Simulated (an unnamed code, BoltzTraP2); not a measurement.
# Band extrema and thermoelectric coefficients of NaHoO2

How do electrons and holes move in NaHoO2? Find the band edges, their curvature and the transport coefficients against doping.

Calculated with the unnamed code; DFT PBEsol+U, scalar-relativistic, plane waves, PAW.

In doubt: warnings of the run leave room for a lower electronic state, so energies may not be the lowest and differences between runs may mislead; a part-filled 4f shell, where there is one, can sit in one of many states, so energies may not be the lowest and differences between runs may mislead; derivatives with an open 4f shell can jump between states, which bears on forces and vibrations.

## Step 1: Starting point

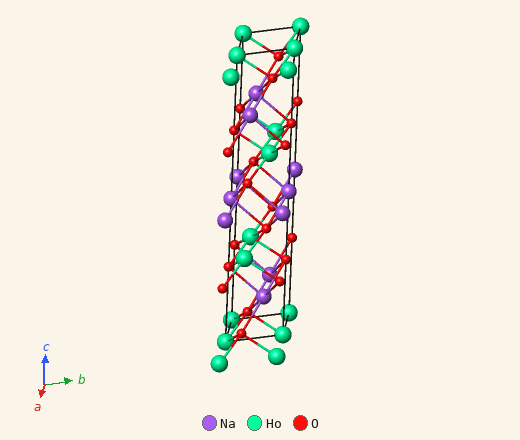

Start, viewed slightly off an axis; sodium purple, holmium green, oxygen red. 2×1×1 cells are drawn. This picture shows the conventional cell, with its axes. Bonds to atoms that aren't drawn are left out. Some periodic images of atoms are drawn too.

## Step 2: A first look on a coarse mesh

A cheap first run: it tells metal from semiconductor and sets the mesh and the occupations of what follows.

Contents of input.yaml:

```yaml
crystal:
  lattice:
    - [1.687832, 0.97447, 5.46116]
    - [-1.687832, 0.97447, 5.46116]
    - [0.0, -1.94894, 5.46116]
  atoms:
    - { symbol: Na, position: [0.5, 0.5, 0.5] }
    - { symbol: Ho, position: [1.0, 0.0, 0.0], spin: 4.0 }
    - { symbol: O, position: [0.262149, 0.262149, 0.262149] }
    - { symbol: O, position: [0.737851, 0.737851, 0.737851] }
kpoints:
  mp_grid: { grid: [6, 6, 6] }
hamiltonian:
  xc: pbesol
  hubbard: { sites: [{ species: Ho, l: f, u_eff: 6.0 }] }
scf:
  occupations: { method: gaussian, width: 0.1 }
  lower_state_search: "off"
output:
  forces: true
  stress: true
  eigenvalues: true
  populations: true
magnetization:
  spin_polarized: true
```

Launch:

```bash
dft run input.yaml --threads 2 --pin off --max-ram 5120MiB --backend cpu --events-out ev --progress --plain --runs-dir out
```

Numbers of over 12 decimals in the logs are rounded to 6 here.

The log of the run:

```text
basis.fft_grid_basis auto: the FFT boxes are laid along the combinations [[1, 0, -1], [0, 1, -1], [0, 0, 1]] of the cell's own vectors, 3.376, 3.376 and 5.799 Å long. The dense box has 24×24×40 points. Along the cell's own vectors, as sized, it would have 40×40×40, 2.78 times as many. Of the 12 symmetry operations that the crystal satisfies within crystal.symmetry.tolerance (time reversal apart; of a slab, those that [...]
Na: projections on atomic orbitals take those of the free atom [He] 2s2 2p6 3s1, of charge +0.00 (hamiltonian.pseudopotentials.projection_atoms); the dataset's partial waves leave at most 1.8e-8 of an orbital's norm unspanned inside its sphere
Ho: projections on atomic orbitals take those of the free atom [Kr 4d10] 4f11 5s2 5p6 5d0 6s2, of charge +0.00 (hamiltonian.pseudopotentials.projection_atoms); the dataset's partial waves leave at most 4.5e-4 of an orbital's norm unspanned inside its sphere
O: projections on atomic orbitals take those of the free atom [He] 2s2 2p4, of charge +0.00 (hamiltonian.pseudopotentials.projection_atoms); the dataset's partial waves leave at most 1.9e-8 of an orbital's norm unspanned inside its sphere
Engine: dft, x86_64-unknown-linux-gnu
Pseudopotentials: kind: paw
Pseudopotential: Na, paw, valence charge 9, recommended cutoff 420 eV (normal), Na.paw
Pseudopotential: Ho, paw, valence charge 21, recommended cutoff 420 eV (normal), Ho.paw
Pseudopotential: O, paw, valence charge 6, recommended cutoff 420 eV (normal), O.paw
Functional definition: PBEsol
  exchange = pbesol_x
  correlation = pbesol_c
Crystal: 4 atoms, lattice volume = 53.893 Å³
Basis set: ecut = 420 eV, 1069 PW (Γ), FFT grids on a1−a3, a2−a3, a3, exchange–correlation on 48×48×80 points (8 copies of the dense FFT grid, shifted against one another)
Bands: 28, of which v1, the nominal top of the filled ones, is band 21 counted from 1 (20 counted from 0)
Symmetry: 12 space group operations
Space group: R-3m (ITA 166), of the structure as read, at distance tolerance 3.8e-5 Å
Magnetic group: BNS 166.97 (UNI 1327), of the structure as read, at distance tolerance 3.8e-5 Å
k-points: 32 of 216
Non-local potential: Na, projectors of the file, l = 0: 3, l = 1: 2, l = 2: 1
Non-local potential: Ho, projectors of the file, l = 0: 3, l = 1: 2, l = 2: 2, l = 3: 3
Non-local potential: O, projectors of the file, l = 0: 2, l = 1: 2, l = 2: 1
PAW form: soft (Blöchl's): semilocal exchange-correlation on the pseudo side does not see the compensation charge
PAW frozen core: Na, regenerated for the run's functional, and the local potential with it (the file was generated under x = pbe(κ = 0.804, μ = 0.219515), c = pbe(β = 0.066725))
PAW frozen core: Ho, regenerated for the run's functional, and the local potential with it (the file was generated under x = pbe(κ = 0.804, μ = 0.219515), c = pbe(β = 0.066725))
PAW frozen core: O, regenerated for the run's functional, and the local potential with it (the file was generated under x = pbe(κ = 0.804, μ = 0.219515), c = pbe(β = 0.066725))
PAW one-centre angular grid: Na, 110 points (default); XC on 64 Gauss nodes
PAW one-centre angular grid: Ho, 590 points (default); XC on 64 Gauss nodes
PAW one-centre angular grid: O, 110 points (default); XC on 64 Gauss nodes
Initial density: superposition of atomic densities (chi_scale 0.1, normalization cell, long waves kept (reshape's long-wave potential 0.00 eV rms))
Starting moments: Σ|m| = 4 μB on 1 of 4 sites
Initial wavefunctions: pseudopotential atomic-orbital guess
Functional: x = pbesol(κ = 0.804, μ = 0.123457), c = pbesol(β = 0.046)
SCF iter   1: F=—  HF=-13808.863276 eV  |F-HF|=—  |Δ(HF+E_count)|=         —  Δρ=3.53e-1 (↑1.47e-1 ↓3.53e-1)  dr2=1.36e2  dr2_m=7.41e0  M=1.085 μB ∫|m|=1.086 μB  β_m=0.30  ethr=3.10e-3  ⟨swp⟩=5.3  Hψ=8007  notcnv=0
preconditioner: auto → Kerker (q_TF=auto, 2.617 Å⁻¹)  [metal: Δε(μ)=0.033 eV  Ē_g=15.418 eV  σ=0.100 eV  W_gap=0.18  n_scr=16 (ndim 8)  ℏωp=31.2 eV  f_vac=0.000  D(μ)=2.50/eV (n_scr^D=28)]
spin=Collinear: Kerker preconditioning applied to the charge; magnetization (m = ρ↑ − ρ↓) channel mixes plain (no charge-response kernel on spin).
SCF iter   2: F=—  HF=-13827.515055 eV  |F-HF|=—  |Δ(HF+E_count)|=    1.87e1  Δρ=6.07e-1 (↑7.98e-2 ↓6.07e-1)  dr2=1.69e2  dr2_m=4.31e1  M=7.025 μB ∫|m|=7.025 μB  β_m=1.00  ethr=3.10e-3  ⟨swp⟩=6.3  Hψ=5953  notcnv=0  defer=112
SCF iter   3: F=—  HF=-13794.494363 eV  |F-HF|=—  |Δ(HF+E_count)|=    3.30e1  Δρ=1.74e-1 (↑1.74e-1 ↓1.14e-1)  dr2=3.00e0  dr2_m=9.66e0  M=4.000 μB ∫|m|=4.075 μB  β_m=0.30  ethr=3.10e-3  ⟨swp⟩=4.5  Hψ=5815  notcnv=0  defer=150
SCF iter   4: F=—  HF=-13801.156559 eV  |F-HF|=—  |Δ(HF+E_count)|=    6.66e0  Δρ=1.26e-1 (↑1.26e-1 ↓8.59e-2)  dr2=1.40e0  dr2_m=5.24e0  M=4.000 μB ∫|m|=4.040 μB  β_m=0.30  ethr=3.10e-3  ⟨swp⟩=3.1  Hψ=4233  notcnv=0  defer=63
SCF iter   5: F=—  HF=-13805.481186 eV  |F-HF|=—  |Δ(HF+E_count)|=    4.32e0  Δρ=8.48e-2 (↑7.73e-2 ↓8.48e-2)  dr2=5.23e-1  dr2_m=3.01e0  M=4.000 μB ∫|m|=4.000 μB  β_m=0.30  ethr=3.10e-3  ⟨swp⟩=3.5  Hψ=4204  notcnv=0  defer=119
SCF iter   6: F=—  HF=-13807.074465 eV  |F-HF|=—  |Δ(HF+E_count)|=    1.59e0  Δρ=6.64e-2 (↑5.29e-2 ↓6.64e-2)  dr2=4.15e-1  dr2_m=1.50e0  M=4.000 μB ∫|m|=4.001 μB  β_m=1.00  ethr=1.25e-3  ⟨swp⟩=2.0  Hψ=3907  notcnv=0  defer=114
SCF iter   7: F=—  HF=-13809.344001 eV  |F-HF|=—  |Δ(HF+E_count)|=    2.27e0  Δρ=7.12e-2 (↑1.02e-2 ↓7.12e-2)  dr2=9.73e-1  dr2_m=5.19e-1  M=4.000 μB ∫|m|=4.001 μB  β_m=1.00  ethr=9.88e-4  ⟨swp⟩=3.9  Hψ=3973  notcnv=0  defer=118
SCF iter   8: F=—  HF=-13808.938275 eV  |F-HF|=—  |Δ(HF+E_count)|=   4.06e-1  Δρ=2.84e-2 (↑2.84e-2 ↓2.70e-2)  dr2=4.64e-1  dr2_m=3.99e-3  M=4.000 μB ∫|m|=4.002 μB  β_m=1.00  ethr=9.88e-4  ⟨swp⟩=3.0  Hψ=3562  notcnv=0  defer=116
SCF iter   9: F=—  HF=-13808.378277 eV  |F-HF|=—  |Δ(HF+E_count)|=   5.60e-1  Δρ=3.75e-2 (↑6.85e-3 ↓3.75e-2)  dr2=1.39e-1  dr2_m=2.33e-1  M=4.000 μB ∫|m|=4.000 μB  β_m=0.30  ethr=9.88e-4  ⟨swp⟩=3.1  Hψ=3791  notcnv=0  defer=116
SCF iter  10: F=—  HF=-13808.888414 eV  |F-HF|=—  |Δ(HF+E_count)|=   5.10e-1  Δρ=5.85e-2 (↑2.24e-3 ↓5.85e-2)  dr2=4.88e-1  dr2_m=4.15e-1  M=4.000 μB ∫|m|=4.001 μB  β_m=1.00  ethr=3.31e-4  ⟨swp⟩=1.5  Hψ=2412  notcnv=0  defer=116
[...]
spin-set hold released at iteration 14 (site moments contracting): the magnetisation degrees of freedom join the quasi-Newton model from the next iteration; the mixer history was flushed
[...]
SCF iter  24: F=—  HF=-13810.663722 eV  |F-HF|=—  |Δ(HF+E_count)|=   6.18e-6  Δρ=2.27e-5 (↑2.01e-5 ↓2.27e-5)  dr2=5.79e-7  dr2_m=1.57e-8  M=4.000 μB ∫|m|=4.040 μB  β_m=0.99  ethr=1.96e-9  ⟨swp⟩=2.0  Hψ=2949  notcnv=0  defer=120
SCF iter  25: F=—  HF=-13810.663729 eV  |F-HF|=—  |Δ(HF+E_count)|=   7.11e-6  Δρ=1.83e-5 (↑6.92e-6 ↓1.83e-5)  dr2=1.29e-7  dr2_m=3.10e-8  M=4.000 μB ∫|m|=4.040 μB  β_m=1.00  ethr=1.38e-9  ⟨swp⟩=2.0  Hψ=2948  notcnv=0  defer=120
SCF iter  26: F=—  HF=-13810.663732 eV  |F-HF|=—  |Δ(HF+E_count)|=   2.78e-6  Δρ=1.26e-5 (↑3.70e-6 ↓1.26e-5)  dr2=3.12e-8  dr2_m=1.65e-8  M=4.000 μB ∫|m|=4.040 μB  β_m=1.00  ethr=2.38e-10  ⟨swp⟩=11.0  Hψ=8678  notcnv=0
SCF iter  27: F=—  HF=-13810.663736 eV  |F-HF|=—  |Δ(HF+E_count)|=   4.27e-6  Δρ=1.19e-5 (↑1.11e-6 ↓1.19e-5)  dr2=1.19e-8  dr2_m=1.58e-8  M=4.000 μB ∫|m|=4.040 μB  β_m=0.70  ethr=7.44e-11  ⟨swp⟩=4.1  Hψ=5837  notcnv=0
SCF iter  28: F=—  HF=-13810.663717 eV  |F-HF|=—  |Δ(HF+E_count)|=   1.95e-5  Δρ=1.02e-5 (↑1.52e-6 ↓1.02e-5)  dr2=1.64e-8  dr2_m=1.16e-8  M=4.000 μB ∫|m|=4.040 μB  β_m=0.18  ethr=2.82e-11  ⟨swp⟩=5.6  Hψ=7284  notcnv=0
SCF iter  29: F=—  HF=-13810.663704 eV  |F-HF|=—  |Δ(HF+E_count)|=   1.21e-5  Δρ=8.95e-6 (↑1.30e-6 ↓8.95e-6)  dr2=1.48e-8  dr2_m=8.89e-9  M=4.000 μB ∫|m|=4.040 μB  β_m=0.32  ethr=2.82e-11  ⟨swp⟩=5.7  Hψ=7104  notcnv=0
SCF iter  30: F=—  HF=-13810.663684 eV  |F-HF|=—  |Δ(HF+E_count)|=   2.01e-5  Δρ=6.62e-6 (↑1.25e-6 ↓6.62e-6)  dr2=1.39e-8  dr2_m=4.77e-9  M=4.000 μB ∫|m|=4.040 μB  β_m=1.00  ethr=2.82e-11  ⟨swp⟩=6.2  Hψ=7820  notcnv=0
SCF iter  31: F=—  HF=-13810.663662 eV  |F-HF|=—  |Δ(HF+E_count)|=   2.25e-5  Δρ=4.40e-6 (↑1.55e-6 ↓4.40e-6)  dr2=2.14e-8  dr2_m=2.12e-9  M=4.000 μB ∫|m|=4.040 μB  β_m=1.00  ethr=2.82e-11  ⟨swp⟩=7.4  Hψ=8743  notcnv=0
SCF iter  32: F=—  HF=-13810.663662 eV  |F-HF|=—  |Δ(HF+E_count)|=   3.11e-8  Δρ=4.94e-6 (↑1.91e-6 ↓4.94e-6)  dr2=2.51e-8  dr2_m=2.55e-9  M=4.000 μB ∫|m|=4.040 μB  β_m=1.00  ethr=2.82e-11  ⟨swp⟩=3.4  Hψ=4555  notcnv=0
SCF iter  33: F=-13810.663662 eV  HF=-13810.663662 eV  |F-HF|=1.10e-8  |Δ(HF+E_count)|=   2.83e-8  Δρ=3.02e-6 (↑2.92e-6 ↓3.02e-6)  dr2=2.23e-8  dr2_m=2.76e-10  M=4.000 μB ∫|m|=4.040 μB  ethr=2.82e-11  ⟨swp⟩=4.0  Hψ=5529  notcnv=0
The SCF converged. Along the directions that its mixing steps explored, a Ritz value of the dielectric operator 1 − χ₀K read negative at each of the last 4 readings (its real part and the size of its imaginary part sum to between -0.37 and -0.016).
SCF 1 converged in 33 iterations: F = -13810.663662 eV  dr2 = 2.23e-8
  greatest PAW one-centre occupation: 0.999 electrons in one spin orbital (limit 2), on the Na atom at site 0 (counted from 0), in its partial waves of l = 0
No search for a lower state was made along the close's negative reading: the deck asks for none (scf.lower_state_search: off) (following: asked_to_warn; scf.lower_state_search in the input reference).
SCF converged after 33 iterations
Magnetization: 4.0000 μB (23.0000 up, 19.0000 down)
Absolute magnetization: 4.0342 μB (∫|ρ↑−ρ↓|, with the PAW one-centre terms)
Spin contamination: 0.0036 ħ² per cell (⟨S²⟩ above its minimum at these occupations)
Per-site moments (μB) at R_I (Å): [(0.000286548, 1.030879), (3.935716, 0.936884), (-0.00630991, 0.936884), (-0.00630991, 0.936884)]
Free energy (F): -13810.663662 eV
Harris-Foulkes:  -13810.663662 eV  (|F-HF|=1.10e-8)
Internal energy: -13810.663662 eV  (E = F + TS)
E sigma→0 (E₀):  -13810.663662 eV
Fermi energy:    10.745438 eV
--- Per-component energies (eV) ---
  E_band       = -195.932716
  E_kinetic    = 853.636690
  E_local      = -5663.689122  (includes V_loc(G=0)·N_el)
  E_nonlocal   = 818.750774
  E_hartree    = 2297.762446
  E_xc         = -384.683819
  E_vxc        = -468.968217  (∫ρ·V_xc dr)
  E_hubbard    = 0.256788  (on-site DFT+U / exact-exchange correction)
  E_vhub       = -29.575618  (the Hubbard potential's part of the band-sum identity)
  E_paw        = -7437.532039  (= ΣΔE_a)
  E_vpaw       = -301.623217  (= ΣTr[D̂ρ^β])
  E_aug_tail   = 0.004722  (compensation charges beyond the density's cutoff)
  E_ewald      = -4296.186461
  E_core_change = 1.016360  (= ΣΔE_core)
  E_smearing   = -0.000000  (= −TS)
  E_closure    = 0.000000  (closes the sum)
  Σ components = -13810.663662   (vs F -13810.663662, Δ=0.00e0)
--- Forces (eV/Å), atoms counted from 1 ---
  atom   1  Na     0.00000000     0.00000000     0.00000000
  atom   2  Ho     0.00000000    -0.00000000    -0.00000000
  atom   3  O      0.00000000     0.00000000    -0.00937302
  atom   4  O     -0.00000000    -0.00000000     0.00937302
  max |Σ_I F_I| component: 2.31e-18 eV/Å
--- Stress (GPa, compression-positive) ---
        0.555322       0.000000       0.000000
        0.000000       0.555322      -0.000000
        0.000000      -0.000000       1.159599
  P = ⅓ Tr σ = 0.7567 GPa (7.567 kbar)
--- Band table (eV; the first three rows and the last of 64) ---
  k-point 0 ↑: bands = [... 17 lower, 5.4597, 6.5815, 6.5815, 8.6344, 8.7547, 8.7547, 12.7344, 14.9380, ... 3 higher]
  k-point 1 ↑: bands = [... 17 lower, 5.9021, 6.5986, 6.7799, 7.8060, 8.5221, 8.6811, 13.6889, 14.4988, ... 3 higher]
  k-point 2 ↑: bands = [... 17 lower, 6.1224, 6.6417, 6.9648, 7.3195, 8.3270, 8.3695, 13.7148, 15.2661, ... 3 higher]
  k-point 31 ↓: bands = [... 17 lower, 8.3770, 8.3770, 13.0893, 13.0893, 13.1034, 13.5902, 14.5797, 15.1606, ... 3 higher]
Occupation matrices written to <dir>
--- Löwdin populations: 4 sites ---
  site symbol       q [e]    m [muB]
     0     Na      8.1914     0.0005
     1     Ho     20.2769     3.9580
     2      O      6.6981     0.0081
     3      O      6.6981     0.0081
  spilling = 0.003225 (of n_electrons = 42.000000)
```

The job ended after 8.5 s (2 threads of Intel Xeon Platinum 8488C (Sapphire Rapids), shared host; peak memory 0.49 GiB).

This step gave:

| Quantity | Value |
| --- | --- |
| free energy | -13810.6637 eV |
| magnetization | 4 μB |
| absolute magnetization | 4.034 μB |
| site moments | 2.87e-4, 3.936, -0.006310, -0.006310 μB |
| pressure | 0.7567 GPa |
| energy per atom | -3452.6659 eV |
| volume per atom | 13.47 Å³ |
| gap by spin | 3.980, 4.138 eV |
| VBM k | 0, 0, 0 |
| CBM k | 0, 0, 0 |
| gap on the ground-state mesh | 3.980 eV |
| direct gap on the ground-state mesh | 3.980 eV |

Site moment by atom:

```csv
atom,site moment (μB)
Na1,0.00
Ho2,3.94
O3,-0.01
O4,-0.01
```

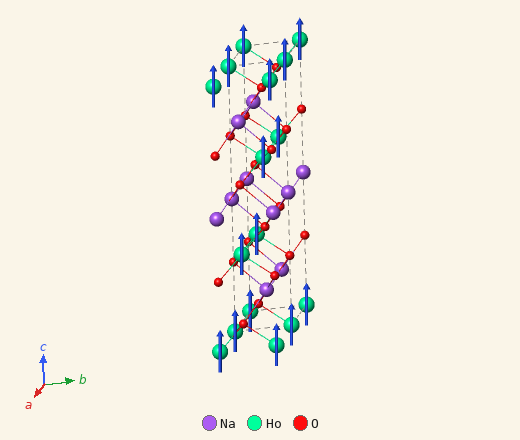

Site moment as arrows, the longest 3.94 μB. Up and down stand for the sign. Arrows give size and sign along the axis of quantisation, drawn up and down the page. Bonds to atoms that aren't drawn are left out. 2×1×1 conventional cells are drawn. Some periodic images of atoms are drawn too.

The cell starts near rest (0.8 GPa), and the mesh shows a gap of 3.98 eV.

(Continued in part 2 of 5.)

[Launcher and loader lines and one remark on files are left out of these logs.]

[Logs are printed without paths, hosts, clocks, repeated set-up lines and the standing remarks that a program may print on its own settings, such as how far it seeks lower states.]

[Hosts, paths, dates, database ids (printed as entryN), source tags and the programs' standing remarks are cut or masked in the printed files.]
